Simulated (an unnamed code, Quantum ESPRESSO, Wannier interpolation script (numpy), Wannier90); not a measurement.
# ZrH: intrinsic spin Hall effect, part 2 of 2

Wanted: a Wannier model of ZrH with spin–orbit coupling and its spin Hall conductivity.

Quantum ESPRESSO and Wannier90; PBE, plane waves, spinors with spin–orbit coupling; Wannier interpolation.

So far. Step 2 (The state with spin–orbit coupling): The run, held to time reversal, converged; its Fermi energy lies at 12.17 eV on this program's zero.

## 7. Check of the interpolation

Level of this step: PBE plane-wave DFT on spinors with spin-orbit coupling, PseudoDojo norm-conserving fully relativistic potentials; Wannier interpolation (Wannier90).

Before any sum the model is held against the path.

w.win

```
(the same file with)
geninterp = true
```

Run with:

```sh
$ OMP_NUM_THREADS=1 postw90.x w > geninterp.out
```

Log:

```text
[excerpt: banners, tables of k-points and intermediate centres left out]
                                    SYSTEM
                                    ------
                              Lattice Vectors (Ang)
                    a_1    -1.643908   1.643908   2.504399
                    a_2     1.643908  -1.643908   2.504399
                    a_3     1.643908   1.643908  -2.504399
                   Unit Cell Volume:      27.07189  (Ang^3)
                        Reciprocal-Space Vectors (Ang^-1)
                    b_1    -0.000000   1.911051   1.254430
                    b_2     1.911051  -0.000000   1.254430
                    b_3     1.911051   1.911051  -0.000000
 *----------------------------------------------------------------------------*
 |   Site       Fractional Coordinate          Cartesian Coordinate (Ang)     |
 +----------------------------------------------------------------------------+
 | zr   1   0.00000   0.00000   0.00000   |    0.00000   0.00000   0.00000    |
 | h    1   0.75000   0.25000   0.50000   |    0.00000   1.64391   1.25220    |
 *----------------------------------------------------------------------------*
 *-------------------------------- POSTW90 -----------------------------------*
 |  Number of Wannier Functions               :                20             |
 |  Number of electrons per state             :                 1             |
 |  Scissor shift applied to conduction bands :             0.000             |
 |  Number of valence bands                   :       not defined             |
 |  Fermi energy (eV)                         :             0.000             |
 |  Output verbosity (1=low, 5=high)          :                 1             |
 |  Timing Level (1=low, 5=high)              :                 1             |
[... cut ...]
 *----------------------------------------------------------------------------*
 *----------------------------------------------------------------------------*
 *------------------------Generic Band Interpolation--------------------------*
 |  Compute Properties at given k-points      :                 T             |
 |  Calculate band gradients                  :                 F             |
 |  Write data into a single file             :                 T             |
 *----------------------------------------------------------------------------*
 *---------------------------------- K-MESH ----------------------------------*
 +----------------------------------------------------------------------------+
 |                    Distance to Nearest-Neighbour Shells                    |
 |                    ------------------------------------                    |
 |          Shell             Distance (Ang^-1)          Multiplicity         |
 |          -----             -----------------          ------------         |
 +----------------------------------------------------------------------------+
 | The b-vectors are chosen automatically                                     |
 | The following shells are used:                       1,  2                 |
 +----------------------------------------------------------------------------+
 |                        Shell   # Nearest-Neighbours                        |
 |                        -----   --------------------                        |
 |                          1               8                                 |
 |                          2               2                                 |
 +----------------------------------------------------------------------------+
 | Completeness relation is fully satisfied [Eq. (B1), PRB 56, 12847 (1997)]  |
 +----------------------------------------------------------------------------+
 |                  b_k Vectors (Ang^-1) and Weights (Ang^2)                  |
 |                  ----------------------------------------                  |
 |            No.         b_k(x)      b_k(y)      b_k(z)        w_b           |
 |            ---        --------------------------------     --------        |
 +----------------------------------------------------------------------------+
 |                           b_k Directions (Ang^-1)                          |
 |                           -----------------------                          |
 |            No.           x           y           z                         |
 |            ---        --------------------------------                     |
 +----------------------------------------------------------------------------+
 Reading restart information from file w.chk :
 written on   at 22:33:13 ... done
 *---------------------------------------------------------------------------*
 |                      Generic Band Interpolation routines                  |
 *---------------------------------------------------------------------------*
 |                                All done.                                  |
 *---------------------------------------------------------------------------*
 *===========================================================================*
 *===========================================================================*
 All done: postw90 exiting
```

Wannier model against the run's bands. Electronic bands along the path, in eV, zero at the Fermi level; # counts the bands kept:

| point | #1 | #2 | #3 | #4 | #5 | #6 | #7 | #8 |
| --- | --- | --- | --- | --- | --- | --- | --- | --- |
| Γ | -7.84 | -7.84 | 0.17 | 0.17 | 0.79 | 0.79 | 0.84 | 0.84 |
| X | -5.48 | -5.48 | -2.62 | -2.62 | 0.71 | 0.71 | 4.19 | 4.19 |
| P | -5.28 | -5.20 | -1.68 | -1.68 | -0.26 | -0.23 | 1.66 | 1.66 |
| N | -6.01 | -6.01 | -0.44 | -0.44 | 0.23 | 0.23 | 0.95 | 0.95 |
| Γ | -7.84 | -7.84 | 0.17 | 0.17 | 0.79 | 0.79 | 0.84 | 0.84 |
| M | -5.35 | -5.35 | -2.69 | -2.69 | 0.00 | 0.00 | 4.43 | 4.43 |

The same for DFT:

| point | #1 | #2 | #3 | #4 | #5 | #6 | #7 | #8 |
| --- | --- | --- | --- | --- | --- | --- | --- | --- |
| Γ | -7.84 | -7.84 | 0.17 | 0.17 | 0.79 | 0.79 | 0.84 | 0.84 |
| X | -5.48 | -5.48 | -2.62 | -2.62 | 0.71 | 0.71 | 4.19 | 4.19 |
| P | -5.29 | -5.21 | -1.70 | -1.70 | -0.26 | -0.23 | 1.70 | 1.71 |
| N | -6.01 | -6.01 | -0.44 | -0.44 | 0.23 | 0.23 | 0.95 | 0.95 |
| Γ | -7.84 | -7.84 | 0.17 | 0.17 | 0.79 | 0.79 | 0.84 | 0.84 |
| M | -5.35 | -5.35 | -2.69 | -2.69 | 0.00 | 0.00 | 4.43 | 4.43 |

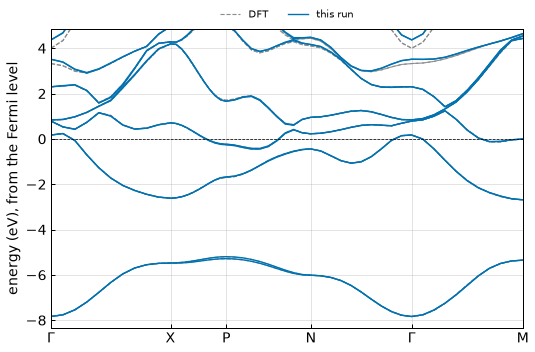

Electronic bands along the path; dashed: DFT.

This step gave:

```
miss along the path near the Fermi energy, r.m.s.  : 0.0055 eV
miss along the path near the Fermi energy, largest : 0.0273 eV
```

## 8. Interpolation on dense meshes

The spin Berry curvature peaks sharply where spin–orbit coupling splits states near the Fermi energy, so the sum is repeated on finer meshes, and a temperature smooths the occupation step.

A script takes Wannier90's subspace and gauge as they are, with no iterations of its own, and reads the exact spin matrices. Pairs of states closer than 0.02 eV are damped in the spin and orbital sums (the key broadening serves the optics alone). Meshes are rounded to multiples of the Wannier mesh, and the results are averaged over the point group, which imposes its zeros and equalities. 

berry.in

```
seed = w
model = wannier90
reduce_mesh = true
fermi_energy = 12.16952
temperature = 300
threads = 2
electrons = 5
meshes = 30 30 30  66 66 66  96 96 96
outer_window = 4.13 43.36
frozen_window = 4.13 15.17
broadening = 0.1
plane = -0.0 -0.5 -0.5  0 1 0  0 0 1
plane_points = 61
node_window = 0.2
node_mesh = 14
```

Run with:

```sh
$ python berry.py berry.in
```

Log:

```text
Wannier interpolation of Berry-phase quantities

 bands 42, functions 20, k-points 216 (6 6 6), neighbours 10
 states in the outer window: 36 to 40; frozen: 6 to 12
 subspace: Omega_I = 22.2164 A^2 [...]; least singular value of the projections 5.71e-02; [...]; share on the trial orbitals 0.9691
 total spread 26.8897 A^2
   n      centre (A)                     spread (A^2)
   1   -0.0329   -0.0127    0.9226     1.4850
   2    0.0096    0.0286   -0.9230     1.4855
   3    0.0108    0.0427   -0.9220     1.4847
   4   -0.0324   -0.0090    0.9230     1.4843
   5    0.6630    0.6508    0.0312     1.5135
   6    0.6625    0.6525    0.0260     1.5135
[...]
sums are averaged over 16 operations of the point group (8 with time reversal)
 Fermi level of the model for 5 electrons at 300 K: 12.1503 eV (-19 meV from the typed one)
 model ready after 8 s

 anomalous Hall conductivity at the Fermi level (S/cm)
   mesh            T = 0: yz          zx          xy    |  T: yz          zx          xy       seconds   points summed
   30   30   30          0.0         0.0         0.0  |         0.0         0.0         0.0      10.2     27000
   66   66   66          0.0         0.0         0.0  |         0.0         0.0         0.0      10.5     27216
   96   96   96          0.0         0.0         0.0  |         0.0         0.0         0.0      28.2     75384
 mesh 30 30 30: spin Hall z:xy x:yz y:zx     -60.5    -120.1    -116.4; orbital    3116.4    2341.1    3107.2; Nernst   0.000   0.000   0.000
 mesh 66 66 66: spin Hall z:xy x:yz y:zx     -61.8    -120.3    -117.1; orbital    3116.2    2341.6    3107.0; Nernst   0.000   0.000   0.000
 mesh 96 96 96: spin Hall z:xy x:yz y:zx     -60.4    -120.3    -115.6; orbital    3116.2    2341.7    3107.0; Nernst   0.000   0.000   0.000
 largest part removed by the averaging on the shifted mesh 30 30 30 (noise of model and mesh): ahc 1, shc 3, ohc 2

 at the Fermi level, T = 300 K: states below 5.000, density of states 1.446 /eV a cell
[...]
plasma energies xx yy zz (eV):    4.010    4.010    5.333
[...]
spin Hall conductivity ((hbar/e) S/cm); rows current, columns field
   x         0.0        0.0        0.0
             0.0        0.0     -120.3
             0.0      115.6        0.0
   y         0.0        0.0      120.3
             0.0        0.0        0.0
          -115.6        0.0        0.0
   z         0.0      -60.4        0.0
            60.4        0.0        0.0
             0.0        0.0        0.0
 orbital (atom-centred) Hall conductivity ((hbar/e) S/cm); rows current, columns field
   x         0.0        0.0        0.0
             0.0        0.0     2341.7
             0.0    -3107.0        0.0
   y         0.0        0.0    -2341.7
             0.0        0.0        0.0
          3107.0        0.0        0.0
   z         0.0     3116.2        0.0
         -3116.2        0.0        0.0
             0.0        0.0        0.0
 Berry curvature dipole D_ab:   0.0000  -0.0341   0.0000  -0.0341   0.0000   0.0000   0.0000   0.0000   0.0000

[...]
curvature map on 61 x 61 points: largest |Omega| x y z (A^2)       14.2       19.1        7.7

 touching points of neighbouring bands within 0.2 eV: 5 found (2 s; the search isn't exhaustive)
    k (fractional)              lower band  E-EF (eV)  Chern number
   0.0000   0.0000   0.0000        3       0.192 line or unresolved
  -0.3039  -0.3005   0.3022        5       0.048 line or unresolved
   0.2917   0.2917  -0.2901        5       0.105 line or unresolved
  -0.3333  -0.3333   0.3333        5      -0.068 line or unresolved
  -0.4995  -0.4995   0.4995        5       0.016 line or unresolved

 done after 61 s
```

Wall time 62 s (2 threads); peak memory 0.34 GiB.

The model follows the run's bands within 1.5 eV of the Fermi energy to 5.5 meV r.m.s. and 27 meV at worst, inside the 50 and 400 meV that were set as limits.

On the meshes from coarse to fine the spin Hall component z:xy at 300 K reads -60, -62 and -60 (hbar/e) S/cm. The last step changes it by about 2 %, so at the Fermi energy the sum has settled for this model.

T = 300 K, mesh [96, 96, 96]. The spin Hall conductivity by shift of the Fermi energy, zero at the neutral filling; values in (hbar/e) S/cm:

| shift of the Fermi energy (eV) | z:xy | x:yz | y:zx |
| --- | --- | --- | --- |
| -1.50 | 74.2 | 92.8 | 42.9 |
| -1.25 | 88.4 | 104 | 61.3 |
| -1.00 | 87 | 123 | 34.8 |
| -0.75 | 43 | 83.9 | 48 |
| -0.50 | -112 | -70.8 | -2.8 |
| -0.25 | -129 | -120 | -96.7 |
| 0.00 | -60.4 | -120 | -116 |
| 0.25 | -77.8 | -189 | -200 |
| 0.50 | -336 | -334 | -348 |
| 0.75 | -557 | -408 | -452 |
| 1.00 | -523 | -576 | -659 |
| 1.25 | -375 | -174 | -252 |
| 1.50 | -77.6 | -78.5 | -136 |

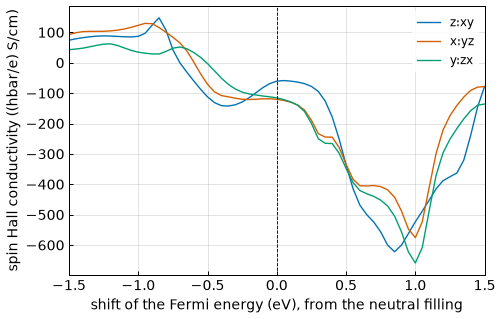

Spin Hall conductivity, plotted against shift of the Fermi energy.

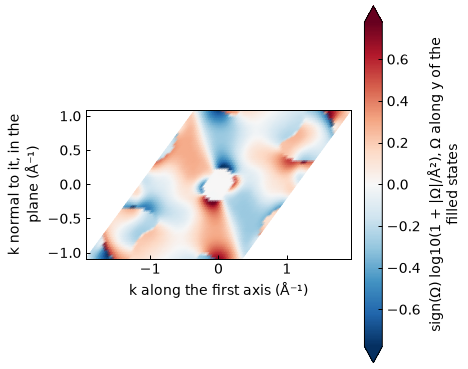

Sign(Ω) log10(1 + |Ω|/Å²), Ω along y of the filled states over k along [0.0, 1.0, 0.0] and k along [0.0, 0.0, 1.0].

Touching points found near the Fermi energy:

| k1 | k2 | k3 | lower band of the model | E - EF (eV) | Chern number (0: line or unresolved) |
| --- | --- | --- | --- | --- | --- |
| 0 | 0 | 0 | 3 | 0.192 | 0 |
| -0.3039 | -0.3005 | 0.3022 | 5 | 0.048 | 0 |
| 0.2917 | 0.2917 | -0.2901 | 5 | 0.105 | 0 |
| -0.3333 | -0.3333 | 0.3333 | 5 | -0.068 | 0 |
| -0.4995 | -0.4995 | 0.4995 | 5 | 0.016 | 0 |

## 9. Spin Hall conductivity by postw90

postw90 gives one component by its own formula, as a check of size and sign.

w.win

```
(the same file with)
berry = true
berry_task = shc
shc_method = qiao
berry_kmesh = 24 24 24
shc_alpha = 1
shc_beta = 2
shc_gamma = 3
kubo_adpt_smr = false
kubo_smr_fixed_en_width = 0.1
fermi_energy_min = 11.1695
fermi_energy_max = 13.1695
fermi_energy_step = 0.1
```

Run with:

```sh
$ OMP_NUM_THREADS=1 mpirun -n 2 postw90.x w > shc.out
```

Log:

```text
[excerpt: banners, tables of k-points and intermediate centres left out]
                                    SYSTEM
                                    ------
                              Lattice Vectors (Ang)
                    a_1    -1.643908   1.643908   2.504399
                    a_2     1.643908  -1.643908   2.504399
                    a_3     1.643908   1.643908  -2.504399
                   Unit Cell Volume:      27.07189  (Ang^3)
                        Reciprocal-Space Vectors (Ang^-1)
                    b_1    -0.000000   1.911051   1.254430
                    b_2     1.911051  -0.000000   1.254430
                    b_3     1.911051   1.911051  -0.000000
 *----------------------------------------------------------------------------*
 |   Site       Fractional Coordinate          Cartesian Coordinate (Ang)     |
 +----------------------------------------------------------------------------+
 | zr   1   0.00000   0.00000   0.00000   |    0.00000   0.00000   0.00000    |
 | h    1   0.75000   0.25000   0.50000   |    0.00000   1.64391   1.25220    |
 *----------------------------------------------------------------------------*
 *-------------------------------- POSTW90 -----------------------------------*
 |  Number of Wannier Functions               :                20             |
 |  Number of electrons per state             :                 1             |
 |  Scissor shift applied to conduction bands :             0.000             |
 |  Number of valence bands                   :       not defined             |
 |  Fermi energy     :      21 steps from   11.169 to   13.169 eV             |
 |  Output verbosity (1=low, 5=high)          :                 1             |
 |  Timing Level (1=low, 5=high)              :                 1             |
[... cut ...]
 +----------------------------------------------------------------------------+
 | Completeness relation is fully satisfied [Eq. (B1), PRB 56, 12847 (1997)]  |
 +----------------------------------------------------------------------------+
 |                  b_k Vectors (Ang^-1) and Weights (Ang^2)                  |
 |                  ----------------------------------------                  |
 |            No.         b_k(x)      b_k(y)      b_k(z)        w_b           |
 |            ---        --------------------------------     --------        |
 +----------------------------------------------------------------------------+
 |                           b_k Directions (Ang^-1)                          |
 |                           -----------------------                          |
 |            No.           x           y           z                         |
 |            ---        --------------------------------                     |
 +----------------------------------------------------------------------------+
 Reading restart information from file w.chk :
 written on   at 22:33:13 ... done
 Reading overlaps from w.mmn in get_AA_R
 Reading spin matrices from w.spn in get_SS_R : Created
 Reading spin matrices from w.spn in get_SHC_R : Created
 Reading overlaps from w.mmn in get_SHC_R
 Properties calculated in module  b e r r y
   * Spin Hall Conductivity
     Qiao's SHC (Phys.Rev.B 98.214402)
     Fermi energy scan
 Calculation started
   k-points       wall      diff
 Interpolation grid: 24 24 24
 Using fixed smearing
       fixed smearing width    0.100 eV
 Output data files related to Spin Hall conductivity:
   * w-shc-fermiscan.dat
 All done: postw90 exiting
```

T = 0 K, mesh [24, 24, 24]. Table of spin Hall conductivity, z:xy by shift of the Fermi energy, zero at the Fermi energy typed for the model:

| shift of the Fermi energy (eV) | spin Hall conductivity, z:xy ((hbar/e) S/cm) |
| --- | --- |
| -1.000 | 57.2 |
| -0.900 | 91 |
| -0.800 | 65.9 |
| -0.700 | 24.8 |
| -0.600 | -3.1 |
| -0.500 | -13.9 |
| -0.400 | -12 |
| -0.300 | -23.3 |
| -0.200 | -28 |
| -0.100 | -32.2 |
| 0.000 | -41.9 |
| 0.100 | -55.5 |
| 0.200 | -79.7 |
| 0.300 | -108 |
| 0.400 | -204 |
| 0.500 | -299 |
| 0.600 | -402 |
| 0.700 | -409 |
| 0.800 | -458 |
| 0.900 | -455 |
| 1.000 | -316 |

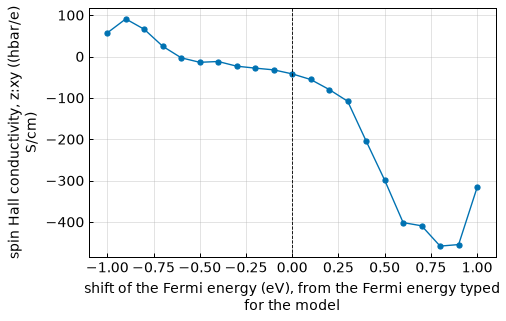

Spin Hall conductivity, z:xy, plotted against shift of the Fermi energy.

The scan is centred on the Fermi energy typed for the model. At zero temperature and on this coarse mesh it is a rough check: at zero shift it gives -41.9, and the dense sum at 300 K gave -60.4 for this component. The two also damp close pairs of states differently (0.1 and 0.02 eV), which matters where spin–orbit splittings are that small.

## 10. By hand

The volume an atom is 13.54 Å³, and its cube root, d = 2.38 Å, serves as a length scale. One conductance quantum over that length gives (e²/h)/d = 3.874×10⁻⁵ S / 2.38×10⁻⁸ cm = 1628 S/cm. The computed -60 (ħ/e) × S/cm is -0.04 of that. For a sample with a resistivity of 50 μΩ cm (σ = 2×10⁴ S/cm, a value assumed for the example) the spin Hall angle, θ = (2e/ħ) σ_s/σ, would be 2 × -60/20000 = -0.6 %; authors who leave out the factor 2 quote half of that.

## 11. Outcome

| Quantity | Value |
| --- | --- |
| spin Hall conductivity z:xy (spin:current,field) at 300 K | -60 (hbar/e) S/cm |
| orbital Hall conductivity z:xy at 300 K, atom-centred L of all projected shells | 3116 (hbar/e) S/cm |
| Wannier functions | 20, miss along the path 5.5 meV r.m.s. near the Fermi energy |

The spin Hall conductivity z:xy is -60 (hbar/e) S/cm, a small value. Within ±1.0 eV this spin Hall component is largest in size, about -622, with the Fermi energy shifted by 0.85 eV, and it changes sign in that range; away from zero shift the mesh wasn't checked. The curvature on the map reaches about 19 Å². Only the intrinsic part is computed; wherever there are carriers, scattering adds side-jump and skew parts of either sign. The cell comes from a database of computed structures and need not be a phase that has been made.

[Logs and program files are shortened in this print: banners, set-up blocks, solver, clock and traceback lines can be left out without a mark of their own.]

[Logs are printed without paths, hosts, clocks, repeated set-up lines and the standing remarks that a program may print on its own settings, such as how far it seeks lower states.]

[Hosts, paths, dates, database ids (printed as entryN), source tags and the programs' standing remarks are cut or masked in the printed files.]

[Where a cell is said to come from a database of computed structures, the database is the Materials Project.]

[Lattice constants of own cells that a recipe calls measured were typed without a cited source.]

[This study's Quantum ESPRESSO runs used version 7.5.]
